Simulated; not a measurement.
# Al(100) (Fm-3m bulk, slab 6 Å thick) with one adsorbed K in a 2 × 2 cell: simulated STM, part 4 of 4

Aim: relax Al(100) (Fm-3m bulk, slab 6 Å thick) with one adsorbed K in a 2 × 2 cell, then simulate its STM images at several biases, and see how charge moves on adsorption.

DFT PBE, scalar-relativistic, plane waves, PAW. The steps go on from the part before.

**7. The slab alone, at its places under the adsorbate**

The input, input.yaml:

```yaml
crystal:
  lattice:
    - [5.72467994, 0.0, 0.0]
    - [0.0, 5.72467994, 0.0]
    - [0.0, 0.0, 26.6119398463]
  atoms:
    - { symbol: Al, position: [0.25, 0.25, 0.3381940607] }
    - { symbol: Al, position: [0.25, 0.75, 0.3381940607] }
    - { symbol: Al, position: [0.75, 0.25, 0.3381940607] }
    - { symbol: Al, position: [0.75, 0.75, 0.3381940607] }
    - { symbol: Al, position: [0.0, 0.0, 0.4142493968] }
    - { symbol: Al, position: [0.0, 0.5, 0.4142493968] }
    - { symbol: Al, position: [0.5, 0.0, 0.4142493968] }
    - { symbol: Al, position: [0.5, 0.5, 0.4142493968] }
    - { symbol: Al, position: [0.25, 0.25, 0.4933654054] }
    - { symbol: Al, position: [0.25, 0.75, 0.4932118732] }
    - { symbol: Al, position: [0.75, 0.25, 0.4932118732] }
    - { symbol: Al, position: [0.75, 0.75, 0.4931080981] }
    - { symbol: Al, position: [-0.0015697778, -0.0015697778, 0.5712331971] }
    - { symbol: Al, position: [-0.0015697778, 0.5015697778, 0.5712331971] }
    - { symbol: Al, position: [0.5015697778, -0.0015697778, 0.5712331971] }
    - { symbol: Al, position: [0.5015697778, 0.5015697778, 0.5712331971] }
basis:
  ecutwfc: 420
  fft_grid_basis: typed
kpoints:
  mp_grid: { grid: [5, 5, 1] }
hamiltonian:
  xc: pbe
scf:
  occupations: { method: gaussian, width: 0.1 }
output:
  forces: true
  eigenvalues: true
  write_density: true
  volumetric_format: npy
efield:
  axis: 3
  dipole_correction: true
  ramp_width: 0.04
```

The run is started by

```sh
$ dft run input.yaml --threads 4 --pin off --max-ram 5898MiB --backend cpu --events-out ev --progress --plain --runs-dir out
```

Log:

```text
Warning: RAYON_NUM_THREADS=4 ignored (pool sized by the plan → 4); use --threads N
Engine: dft, x86_64-unknown-linux-gnu
Pseudopotentials: kind: paw
Pseudopotential: Al, paw, valence charge 3, recommended cutoff 420 eV (normal), Al.paw
Functional definition: PBE
  parameter kappa = 0.804
  parameter beta = 0.06672455060314922
  exchange = pbe_x(kappa = kappa, mu = beta*pi^2/3)
  correlation = pbe_c(beta = beta)
Crystal: 16 atoms, lattice volume = 872.125 Å³
Basis set: ecut = 420 eV, 17093 PW (Γ), exchange–correlation on 80×80×360 points (8 copies of the dense FFT grid, shifted against one another)
Bands: 40, of which v1, the nominal top of the filled ones, is band 24 counted from 1 (23 counted from 0)
Symmetry: 8 space group operations
Space group: P4mm (ITA 99), of the structure as read, at distance tolerance 9.6e-5 Å
k-points: 6 of 25
Non-local potential: Al, projectors of the file, l = 0: 2, l = 1: 2, l = 2: 1
PAW form: soft (Blöchl's): semilocal exchange-correlation on the pseudo side does not see the compensation charge
PAW one-centre angular grid: Al, 110 points (default); XC on 64 Gauss nodes
Initial density: superposition of atomic densities (neutral atoms: chi_scale 0, normalization atom), corrected by the library's trained network
Initial wavefunctions: pseudopotential atomic-orbital guess
Functional: x = pbe(κ = 0.804, μ = 0.2195149727645171), c = pbe(β = 0.06672455060314922)
SCF iter   1: F=—  HF=-8596.045190 eV  |F-HF|=—  |Δ(HF+E_count)|=         —  Δρ=1.12e-3  dr2=2.22e-2  ethr=1.77e-3  p=0.000 e·Å  D=5.34e-5 V/Å  ΔV_dip=-0.00 eV  dr2_dipole=1.97e-4  V_vac-E_F(+/−)=4.20/4.20 eV  ⟨swp⟩=10.7  Hψ=1455  notcnv=0  defer=1
efield: sawtooth ramp at fractional position 0.9347 (placed from the atoms, in the widest stretch of the axis that holds none; the zero of the levels goes with the place), width 0.0400; the density the first Hamiltonian is built on has a dipole p = 0.000 e·Å; the dipole correction subtracts the counter field D = 5.34e-5 V/Å, which shifts the + side's vacuum level by -0.00 eV against the − side's; the planar-averaged density in the ramp window peaks in size at 1.4e-6 e/Å³
preconditioner: auto → LDOS  [metal: Δε(μ)=0.015 eV  Ē_g=6.033 eV  σ=0.100 eV  W_gap=0.09  n_scr=78 (ndim 8)  ℏωp=8.7 eV  f_vac=0.575  D(μ)=10.40/eV (n_scr^D=48)  β→1.0]
SCF iter   2: F=—  HF=-8596.043420 eV  |F-HF|=—  |Δ(HF+E_count)|=   1.77e-3  Δρ=3.36e-4  dr2=1.24e-3  ethr=4.63e-5  p=0.003 e·Å  D=6.77e-4 V/Å  ΔV_dip=-0.02 eV  dr2_dipole=3.95e-5  V_vac-E_F(+/−)=4.33/4.35 eV  ⟨swp⟩=2.0  Hψ=411  notcnv=0  defer=3
SCF iter   3: F=—  HF=-8596.044395 eV  |F-HF|=—  |Δ(HF+E_count)|=   9.75e-4  Δρ=9.08e-5  dr2=2.61e-4  ethr=2.58e-6  p=0.002 e·Å  D=5.12e-4 V/Å  ΔV_dip=-0.01 eV  dr2_dipole=1.15e-5  V_vac-E_F(+/−)=4.34/4.35 eV  ⟨swp⟩=2.0  Hψ=349  notcnv=0  defer=3
SCF iter   4: F=—  HF=-8596.044392 eV  |F-HF|=—  |Δ(HF+E_count)|=   3.05e-6  Δρ=3.23e-5  dr2=3.28e-5  ethr=5.43e-7  p=0.003 e·Å  D=5.78e-4 V/Å  ΔV_dip=-0.02 eV  dr2_dipole=1.98e-6  V_vac-E_F(+/−)=4.33/4.34 eV  ⟨swp⟩=2.3  Hψ=339  notcnv=0  defer=3
SCF iter   5: F=—  HF=-8596.045287 eV  |F-HF|=—  |Δ(HF+E_count)|=   8.94e-4  Δρ=7.43e-6  dr2=2.97e-6  ethr=6.83e-8  p=0.003 e·Å  D=5.61e-4 V/Å  ΔV_dip=-0.01 eV  dr2_dipole=1.83e-7  V_vac-E_F(+/−)=4.33/4.34 eV  ⟨swp⟩=2.7  Hψ=381  notcnv=0  defer=3
SCF iter   6: F=—  HF=-8596.045288 eV  |F-HF|=—  |Δ(HF+E_count)|=   8.95e-7  Δρ=2.65e-6  dr2=2.89e-7  ethr=6.19e-9  p=0.003 e·Å  D=5.66e-4 V/Å  ΔV_dip=-0.02 eV  dr2_dipole=2.43e-8  V_vac-E_F(+/−)=4.33/4.34 eV  ⟨swp⟩=2.7  Hψ=345  notcnv=0  defer=3
SCF iter   7: F=-8596.045288 eV  HF=-8596.045288 eV  |F-HF|=1.10e-8  |Δ(HF+E_count)|=   2.07e-7  Δρ=5.25e-7  dr2=9.34e-9  ethr=2.08e-10  p=0.003 e·Å  D=5.68e-4 V/Å  ΔV_dip=-0.02 eV  dr2_dipole=2.00e-9  V_vac-E_F(+/−)=4.33/4.34 eV  ⟨swp⟩=18.5  Hψ=1401  notcnv=0
SCF 1 converged in 7 iterations: F = -8596.045288 eV  dr2 = 9.34e-9
SCF converged after 7 iterations
Free energy (F): -8596.045288 eV
Harris-Foulkes:  -8596.045288 eV  (|F-HF|=1.10e-8)
Internal energy: -8595.991287 eV  (E = F + TS)
E sigma→0 (E₀):  -8596.018288 eV
Entropy (-TS):   -0.054001 eV (-3.375 meV/atom)
Fermi energy:    -0.571101 eV
Dipole field:    D = 0.000539 V/Å  (p = 0.002598 e·Å, saw-weighted, corrected)
Work function:   Φ+ = 4.3278 eV   Φ− = 4.3421 eV
Levels:          The Fermi level and band energies are counted from a zero that moves with the ramp; work functions are not
--- Per-component energies (eV) ---
  E_band       = -218.458813
  E_kinetic    = 339.983509
  E_local      = -13230.969132  (includes V_loc(G=0)·N_el)
  E_nonlocal   = 167.519738
  E_hartree    = 6503.961725
  E_xc         = -622.297413
  E_vxc        = -445.233901  (∫ρ·V_xc dr)
  E_paw        = -7476.230917  (= ΣΔE_a)
  E_vpaw       = -57.686946  (= ΣTr[D̂ρ^β])
  E_aug_tail   = -0.000034  (compensation charges beyond the density's cutoff)
  E_efield     = 0.000001  (sawtooth field / dipole correction)
  E_vefield    = 0.000338  (∫n·V_field dr)
  E_ewald      = 5722.041235
  E_smearing   = -0.054001  (= −TS)
  E_closure    = -0.000000  (closes the sum)
  Σ components = -8596.045288   (vs F -8596.045288, Δ=0.00e0)
--- Forces (eV/Å), atoms counted from 1 ---
  atom   1  Al     0.00000000     0.00000000    -0.16408555
  atom   2  Al    -0.00000000     0.00000000    -0.15599948
  atom   3  Al     0.00000000     0.00000000    -0.15599948
  atom   4  Al     0.00000000     0.00000000    -0.14787347
  atom   5  Al     0.00185799     0.00185799     0.14813236
  atom   6  Al     0.00185799    -0.00185799     0.14813236
  atom   7  Al    -0.00185799     0.00185799     0.14813236
  atom   8  Al    -0.00185799    -0.00185799     0.14813236
  atom   9  Al    -0.00000000     0.00000000     0.02508608
  atom  10  Al     0.00000000     0.00000000     0.01057392
  atom  11  Al     0.00000000     0.00000000     0.01057392
  atom  12  Al    -0.00000000     0.00000000    -0.00929770
  atom  13  Al     0.03913590     0.03913590    -0.00136653
  atom  14  Al     0.03913590    -0.03913590    -0.00136653
  atom  15  Al    -0.03913590     0.03913590    -0.00136653
  atom  16  Al    -0.03913590    -0.03913590    -0.00136653
  max |Σ_I F_I| component: 4.16e-5 eV/Å
--- Band table (eV; the first three rows and the last of 6) ---
  k-point 0: bands = ["-11.0318", "-9.7330", "-7.6008", "-6.6074", "-6.6070", "-6.5905", "-6.5905", "-5.3362", "-5.3362", "-5.3244", "-5.3235", "-4.8844", "-3.2661", "-3.2661", "-3.2448", "-3.2448", "-2.8767", "-2.8767", "-2.5601", "-1.6850", "-1.6850", "-1.5773", "-1.5304", "-0.5877", "-0.5872", "-0.5723", "-0.5723", "-0.2341", "-0.1916", "0.3268", "0.3268", "0.7815", "1.7364", "1.7368", "1.7476", "1.7579", "1.7579", "1.7882", "2.8497", "2.8497"]
  k-point 1: bands = ["-10.8519", "-9.5544", "-8.1784", "-7.4241", "-6.9017", "-6.4334", "-6.4165", "-5.1636", "-5.1509", "-4.8016", "-4.7084", "-4.6861", "-3.8975", "-3.8828", "-3.4369", "-3.0954", "-3.0744", "-2.6596", "-2.6464", "-2.3927", "-2.1596", "-1.2999", "-0.6220", "-0.6102", "-0.4201", "-0.4046", "-0.2196", "-0.1863", "0.0324", "0.9449", "1.0508", "1.0821", "1.4809", "1.9006", "1.9199", "1.9389", "1.9577", "2.7842", "3.0248", "3.0571"]
  k-point 2: bands = ["-10.3132", "-9.4200", "-9.0198", "-8.1333", "-6.8949", "-6.0177", "-5.9140", "-5.8969", "-5.0579", "-5.0407", "-4.6481", "-4.6345", "-4.1829", "-3.8003", "-3.7858", "-3.3167", "-2.5853", "-2.5653", "-2.4657", "-1.8921", "-1.7465", "-1.7288", "-1.2982", "-0.9879", "0.0240", "0.0769", "0.0920", "0.8095", "0.8816", "0.8971", "1.2571", "1.4879", "1.9293", "1.9607", "2.3773", "2.3881", "2.4094", "3.0190", "3.0310", "3.3154"]
  k-point 5: bands = ["-9.5981", "-8.7093", "-8.7092", "-8.3100", "-7.8264", "-7.4280", "-7.4276", "-6.5515", "-6.1922", "-5.3193", "-5.3191", "-4.4522", "-3.4859", "-2.6264", "-2.6264", "-1.8497", "-1.8494", "-1.7741", "-1.5528", "-1.2236", "-0.6714", "-0.6713", "-0.3632", "-0.3485", "-0.3469", "-0.1287", "0.1056", "0.3934", "1.1987", "1.2930", "1.3986", "1.3998", "1.4494", "1.6478", "1.7992", "1.7995", "2.3033", "2.8022", "3.0514", "3.0623"]
```

Wall time 2 s (4 threads of AMD EPYC 9R45 (Zen 5), shared host); peak memory 1.1 GiB.

Read from this run: work function 4.33 eV.

**8. The adsorbate layer alone**

The input, input.yaml:

```yaml
crystal:
  lattice:
    - [5.72467994, 0.0, 0.0]
    - [0.0, 5.72467994, 0.0]
    - [0.0, 0.0, 26.6119398463]
  atoms:
    - { symbol: K, position: [0.25, 0.25, 0.677418319], spin: 1.0 }
basis:
  ecutwfc: 420
  fft_grid_basis: typed
kpoints:
  mp_grid: { grid: [5, 5, 1] }
hamiltonian:
  xc: pbe
scf:
  occupations: { method: gaussian, width: 0.1 }
output:
  forces: true
  eigenvalues: true
  populations: true
  write_density: true
  volumetric_format: npy
efield:
  axis: 3
  dipole_correction: true
  ramp_width: 0.04
magnetization:
  spin_polarized: true
```

The run is started by

```sh
$ dft run input.yaml --threads 4 --pin off --max-ram 5898MiB --backend cpu --events-out ev --progress --plain --runs-dir out
```

Log, shortened:

```text
Warning: RAYON_NUM_THREADS=4 ignored (pool sized by the plan → 4); use --threads N
[...]
[... 3 set-up lines as earlier in the session ...]
[...]
Crystal: 1 atoms, lattice volume = 872.125 Å³
Basis set: ecut = 420 eV, 17093 PW (Γ), exchange–correlation on 80×80×360 points (8 copies of the dense FFT grid, shifted against one another)
Bands: 9, of which v1, the nominal top of the filled ones, is band 5 counted from 1 (4 counted from 0)
[... 1 set-up line as earlier in the session ...]
k-points: 6 of 25
[...]
WARN: the starting moments were not kept: the SCF closed with an absolute magnetisation of 1.0e-5 μB, where they sum to 1 μB in size (1 site). That is at most 0.1 of that sum. Measured as dr2_m measures the in/out step, that magnetisation stands 2.7e-12 eV from none, at or under the [...]
Dipole field:    D = -0.000000 V/Å  (p = -0.000000 e·Å, saw-weighted, corrected)
Work function:   Φ+ = 2.3905 eV   Φ− = 2.3905 eV
Levels:          The Fermi level and band energies are counted from a zero that moves with the ramp; work functions are not
[...]
--- Forces (eV/Å), atoms counted from 1 ---
  atom   1  K     -0.00000000     0.00000000    -0.00000023
[...]
--- Band table (eV; the first three rows and the last of 12) ---
  k-point 0 ↑: bands = ["-34.9350", "-18.4219", "-18.3884", "-18.3884", "-2.7907", "-1.0325", "-0.0207", "0.5163", "0.5276"]
[...]
--- Löwdin populations: 1 site ---
  site symbol       q [e]    m [muB]
     0      K      8.9491     0.0000
  spilling = 0.005654 (of n_electrons = 9.000000)
```

Run time: 3.2 s. Hardware: 4 threads of AMD EPYC 9R45 (Zen 5), shared host; peak memory 0.98 GiB.

From the log: work function 2.39 eV.

**9. Density difference of adsorption**

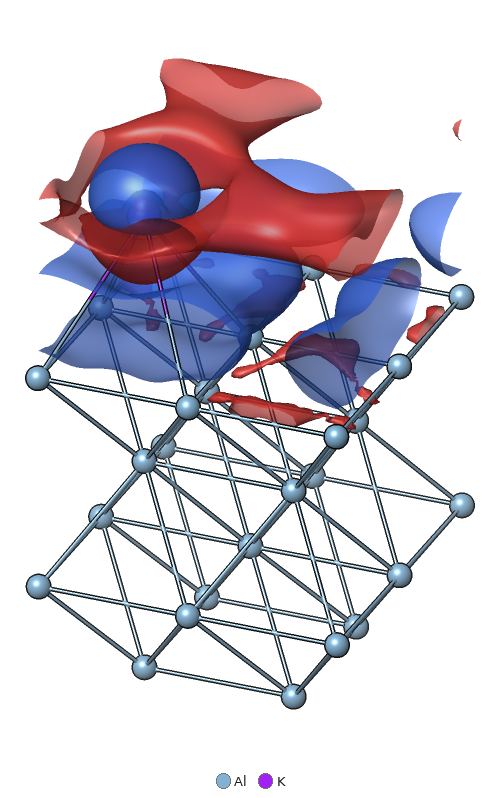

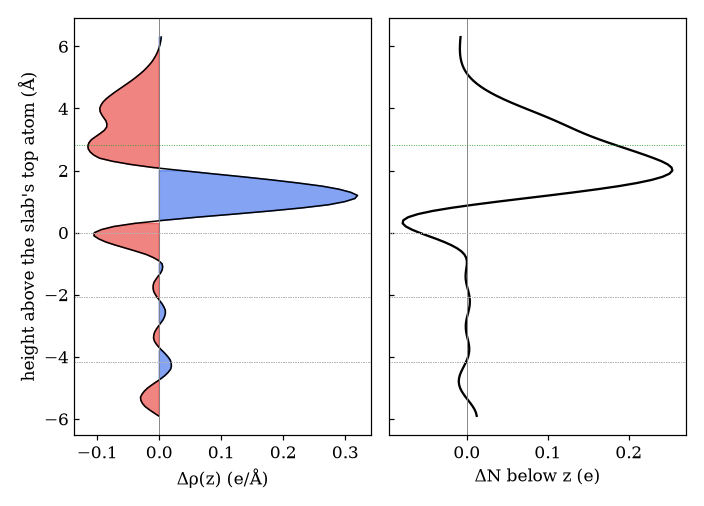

Change of the electron density on adsorption for Al(100) (Fm-3m bulk, slab 6 Å thick) with one adsorbed K in a 2 × 2 cell: slab with adsorbate minus slab and adsorbate layer alone, all at the adsorbed geometry.

Isosurfaces at ±5.0 × 10⁻³ e/Å³ (blue: gain, red: loss), seen from the side, tilted.

Plane sums of the change and their running integral; dotted lines mark atoms (green: adsorbate).

The densities are valence pseudo-densities (PAW), so the change isn't the true one inside the atomic spheres.

Which way does charge move, and how much?

About 0.17 electrons move from the adsorbate side to the surface of the mid-plane, and 0.47 electrons are displaced in all. The induced dipole is +0.45 e Å per cell along the outward normal.

What are the binding and the change of the work function?

The interaction energy at fixed geometry is −1.11 eV per adsorbate: chemisorption. The adsorbate kept the symmetry of its starting site, which needn't be the most stable one. The top face's vacuum level stands 1.82 eV above the Fermi level with the adsorbate and 4.33 eV for the slab alone at the same geometry (−2.51 eV).

**10. Results**

This closing draws on all 4 parts.

| quantity | value |
| --- | --- |
| work function, top face | 1.87 eV |
| gap of the slab on its mesh | none (metal) |
| corrugation at −0.25 V, tip 4.5 Å up | 29 pm |
| corrugation at +0.25 V, tip 4.0 Å up | 43 pm |
| interaction energy at fixed geometry | -1.11 eV |
| height of the adsorbate over the top atom | 2.83 Å |

At −0.25 V the brightest spots lie over the adsorbed K atom; the darkest points are over the Al atoms about 2.1 Å below the slab's top atoms away from the adsorbate. At +0.25 V the brightest spots lie over the adsorbed K atom; the darkest points are over the Al atoms about 2.1 Å below the slab's top atoms away from the adsorbate. The interaction energy at fixed geometry is −1.11 eV per adsorbate: chemisorption. The adsorbate kept the symmetry of its starting site, which needn't be the most stable one. The model has an s-wave tip and no tip-sample forces.
